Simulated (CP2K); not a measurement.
**SF4 (sulfur tetrafluoride) at PBE0/6-311+G(d,p)**

What is the energy change on altering one bond length of SF4 (sulfur tetrafluoride) at PBE0/6-311+G**? 

The calculation is run with CP2K 2026.2.

**What was measured.**

From NIST CCCBDB, for the gas: dipole moment 0.63 D.

How close the calculation comes is told below.

### Step 1. The molecule

SF4 has 5 atoms, charge 0, and is taken as a singlet. As SMILES, `FS(F)(F)F`. The coordinates come from a PBE0-D4/def2-TZVP relaxation.

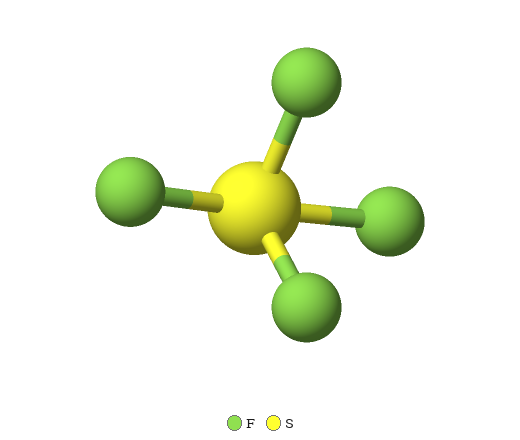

The structure, seen from a chosen angle (fluorine green, sulfur yellow).

### Step 2. A single-point energy at PBE0/6-311+G(d,p)

qs.inp

```
&GLOBAL
 PROJECT_NAME qs
 RUN_TYPE ENERGY
 PRINT_LEVEL MEDIUM
&END GLOBAL
&FORCE_EVAL
 METHOD QUICKSTEP
 &DFT
  BASIS_SET_FILE_NAME ./6_311pgss.basis
  POTENTIAL_FILE_NAME POTENTIAL
  ! Quickstep
  &QS
   METHOD GAPW
   EPS_DEFAULT 1.0E-10
  &END QS
  &MGRID
   CUTOFF 280
   REL_CUTOFF 50
   NGRIDS 4
  &END MGRID
  &POISSON
   PERIODIC NONE
   POISSON_SOLVER MULTIPOLE
  &END POISSON
  ! self-consistent field
  &SCF
   SCF_GUESS ATOMIC
   EPS_SCF 1.0E-07
   MAX_SCF 100
   ADDED_MOS 10
   &DIAGONALIZATION
    ALGORITHM STANDARD
   &END DIAGONALIZATION
   &MIXING
    METHOD DIRECT_P_MIXING
    ALPHA 0.4
   &END MIXING
  &END SCF
  &XC
   &XC_FUNCTIONAL
    &HYB_GGA_XC_PBEH
    &END HYB_GGA_XC_PBEH
   &END XC_FUNCTIONAL
   &HF
    FRACTION 0.25
    &SCREENING
     EPS_SCHWARZ 1.0E-10
    &END SCREENING
    &MEMORY
     MAX_MEMORY 1050
    &END MEMORY
   &END HF
  &END XC
  &PRINT
   &MOMENTS
    PERIODIC F
    REFERENCE COM
    MAX_MOMENT 1
   &END MOMENTS
   &MO ON
    ENERGIES T
    OCCUPATION_NUMBERS T
    NDIGITS 6
    &EACH
     QS_SCF 0
    &END EACH
    ADD_LAST NUMERIC
   &END MO
   &LOWDIN ON
   &END LOWDIN
   &HIRSHFELD OFF
   &END HIRSHFELD
  &END PRINT
 &END DFT
 ! structure
 &SUBSYS
  ! vacuum box
  &CELL
   ABC 11.6 10.2 10.6
   PERIODIC NONE
  &END CELL
  &COORD
   F     -0.561200    -0.228000     1.172800
   S      0.064000    -0.357400    -0.243000
   F      1.536700    -0.462000     0.491400
   F     -1.440100    -0.077300    -0.858200
   F      0.400600     1.124600    -0.563100
  &END COORD
  &TOPOLOGY
   &CENTER_COORDINATES
   &END CENTER_COORDINATES
  &END TOPOLOGY
  &KIND F
   BASIS_SET 6-311pGss
   POTENTIAL ALL
   LEBEDEV_GRID 194
   RADIAL_GRID 100
  &END KIND
  &KIND S
   BASIS_SET 6-311pGss
   POTENTIAL ALL
   LEBEDEV_GRID 194
   RADIAL_GRID 100
  &END KIND
 &END SUBSYS
&END FORCE_EVAL
```

The run is started by

```sh
OMP_NUM_THREADS=1 cp2k.psmp qs.inp > qs.out
```

What it wrote:

```text
CP2K| version string:                                       CP2K version 2026.2
[...]
 GLOBAL| Method name                                                        CP2K
[...]
 GLOBAL| Run type                                                         ENERGY
[...]
 DFT| Spin restricted Kohn-Sham (RKS) calculation                            RKS
 DFT| Multiplicity                                                             1
[...]
 DFT| Charge                                                                   0
[...]
 FUNCTIONAL| HYB_GGA_XC_PBEH:
[...]
 QS| Method:                                                                GAPW
[...]
 QS| Density cutoff [a.u.]:                                                140.0
[...]
 QS| Relative density cutoff [a.u.]:                                        25.0
[...]
                             - Atoms:                                          5
[...]
                             - Spherical basis functions:                    118
[...]
 Number of electrons:                                                         52
[...]
     1 P_Mix/Diag. 0.40E+00   19.9     0.78331646      -798.0431506460 -7.98E+02
[...]
    15 DIIS/Diag.  0.16E-06    1.8     0.00000008      -797.0854922023  4.55E-13
  *** SCF run converged in    15 steps ***
[...]
  Overlap energy of the core charge distribution:               0.00000006004242
  Self energy of the core charge distribution:               -590.19705086803276
  Core Hamiltonian energy:                                   -246.62624148799867
  Hartree energy:                                              83.70791238608174
  Exchange-correlation energy:                                -16.58839417541810
  Hartree-Fock Exchange energy:                               -16.31310988373961
[...]
                     Mulliken Population Analysis
 #  Atom  Element  Kind  Atomic population                           Net charge
       1     F        1          9.166832                             -0.166832
       2     S        2         15.282588                              0.717412
       3     F        1          9.191913                             -0.191913
       4     F        1          9.191921                             -0.191921
       5     F        1          9.166745                             -0.166745
 # Total charge                             52.000000                  0.000000
[...]
  Dipole moment [Debye]
    X=  0.1325894E+00 Y= -0.7335426E+00 Z= -0.5011460E+00  Total=      0.8982271
 ENERGY| Total FORCE_EVAL ( QS ) energy [hartree]           -797.085492202324644
[...]
```

Wall time 46 s (1 thread of Arm Neoverse V1, shared host); peak memory 0.77 GiB.

### Step 3. The distorted shape

calc.inp

```
&GLOBAL
  PROJECT calc
  RUN_TYPE ENERGY
  PRINT_LEVEL MEDIUM
&END
&FORCE_EVAL
  METHOD QS
  &DFT
    BASIS_SET_FILE_NAME ./6_311pgss.basis
    POTENTIAL_FILE_NAME POTENTIAL
    &QS
      METHOD GAPW
      EPS_DEFAULT 1.0E-10
    &END
    &MGRID
      CUTOFF 280
      REL_CUTOFF 50
      NGRIDS 4
    &END
    &POISSON
      PERIODIC NONE
      POISSON_SOLVER MULTIPOLE
    &END
    &SCF
      SCF_GUESS ATOMIC
      EPS_SCF 1.0E-07
      MAX_SCF 80
      ADDED_MOS 3
      &DIAGONALIZATION
        ALGORITHM STANDARD
      &END
      &MIXING
        METHOD DIRECT_P_MIXING
        ALPHA 0.4
      &END
    &END
    &XC
      &XC_FUNCTIONAL
        &HYB_GGA_XC_PBEH
        &END
      &END
      &HF
        FRACTION 0.25
        &SCREENING
          EPS_SCHWARZ 1.0E-10
        &END
        &MEMORY
          MAX_MEMORY 1050
        &END
      &END
    &END
    &PRINT
      &MOMENTS
        PERIODIC F
        REFERENCE COM
        MAX_MOMENT 1
      &END
      &MO ON
        ENERGIES T
        OCCUPATION_NUMBERS T
        NDIGITS 6
        &EACH
          QS_SCF 0
        &END
        ADD_LAST NUMERIC
      &END
      &LOWDIN ON
      &END
      &HIRSHFELD OFF
      &END
    &END
  &END
  &SUBSYS
    &CELL
      ABC 11.6 10.4 10.6
      PERIODIC NONE
    &END
    &COORD
      F     -0.611700    -0.450345     1.220825
      S      0.013500    -0.579745    -0.194975
      F      1.486200    -0.684345     0.539425
      F     -1.490600    -0.299645    -0.810175
      F      0.400600     1.124600    -0.563100
    &END
    &TOPOLOGY
      &CENTER_COORDINATES
      &END
    &END
    &KIND F
      BASIS_SET 6-311pGss
      POTENTIAL ALL
      LEBEDEV_GRID 194
      RADIAL_GRID 100
    &END
    &KIND S
      BASIS_SET 6-311pGss
      POTENTIAL ALL
      LEBEDEV_GRID 194
      RADIAL_GRID 100
    &END
  &END
&END
```

The run is started by

```sh
OMP_NUM_THREADS=1 cp2k.psmp -i calc.inp -o calc.out
```

What it wrote:

```text
CP2K| version string:                                       CP2K version 2026.2
[...]
 GLOBAL| Method name                                                        CP2K
[...]
 GLOBAL| Run type                                                         ENERGY
[...]
 DFT| Spin restricted Kohn-Sham (RKS) calculation                            RKS
 DFT| Multiplicity                                                             1
[...]
 DFT| Charge                                                                   0
[...]
 FUNCTIONAL| HYB_GGA_XC_PBEH:
[...]
 QS| Method:                                                                GAPW
[...]
 QS| Density cutoff [a.u.]:                                                140.0
[...]
 QS| Relative density cutoff [a.u.]:                                        25.0
[...]
                             - Atoms:                                          5
[...]
                             - Spherical basis functions:                    118
[...]
 Number of electrons:                                                         52
[...]
     1 P_Mix/Diag. 0.40E+00   19.6     0.75959172      -797.7745935354 -7.98E+02
[...]
    17 DIIS/Diag.  0.29E-06    1.7     0.00000009      -797.0716427139 -4.55E-13
  *** SCF run converged in    17 steps ***
[...]
  Overlap energy of the core charge distribution:               0.00000003220933
  Self energy of the core charge distribution:               -590.19705086803276
  Core Hamiltonian energy:                                   -246.98436696872648
  Hartree energy:                                              83.95420275686281
  Exchange-correlation energy:                                -16.51195121676048
  Hartree-Fock Exchange energy:                               -16.27879330954666
[...]
                     Mulliken Population Analysis
 #  Atom  Element  Kind  Atomic population                           Net charge
       1     F        1          9.134075                             -0.134075
       2     S        2         15.293304                              0.706696
       3     F        1          9.158408                             -0.158408
       4     F        1          9.158425                             -0.158425
       5     F        1          9.255789                             -0.255789
 # Total charge                             52.000000                 -0.000000
[...]
  Dipole moment [Debye]
    X= -0.1452333E+00 Y= -0.1749404E+01 Z= -0.1767294E+00  Total=      1.7642962
 ENERGY| Total FORCE_EVAL ( QS ) energy [hartree]           -797.071642713851816
[...]
```

Run time: 48 s. Hardware: 1 thread of Arm Neoverse V1, shared host; peak memory 0.77 GiB.

### Step 4. Outcome

Level: PBE0/6-311+G**.

```
                                                         quantity          value
                                        first shape: total energy  -797.08549 Eh
                                       first shape: dipole moment         0.90 D
                                         first shape: HOMO energy      -10.21 eV
                                         first shape: LUMO energy       -2.42 eV
                                       first shape: HOMO–LUMO gap        7.79 eV
                                    distorted shape: total energy  -797.07164 Eh
                                   distorted shape: dipole moment         1.76 D
                                     distorted shape: HOMO energy      -10.59 eV
                                     distorted shape: LUMO energy       -3.84 eV
                                   distorted shape: HOMO–LUMO gap        6.75 eV
energy change with the S2–F5 bond stretched from 1.553 to 1.786 Å       0.377 eV
```

What this shows: With the S2–F5 bond stretched from 1.553 to 1.786 Å the energy rises by 0.38 eV (36.4 kJ/mol). The first shape isn't relaxed at this level, so the change isn't measured from a minimum. The measured dipole moment is 0.63 D (NIST CCCBDB); the computed value is 0.27 D (43 %) too high.
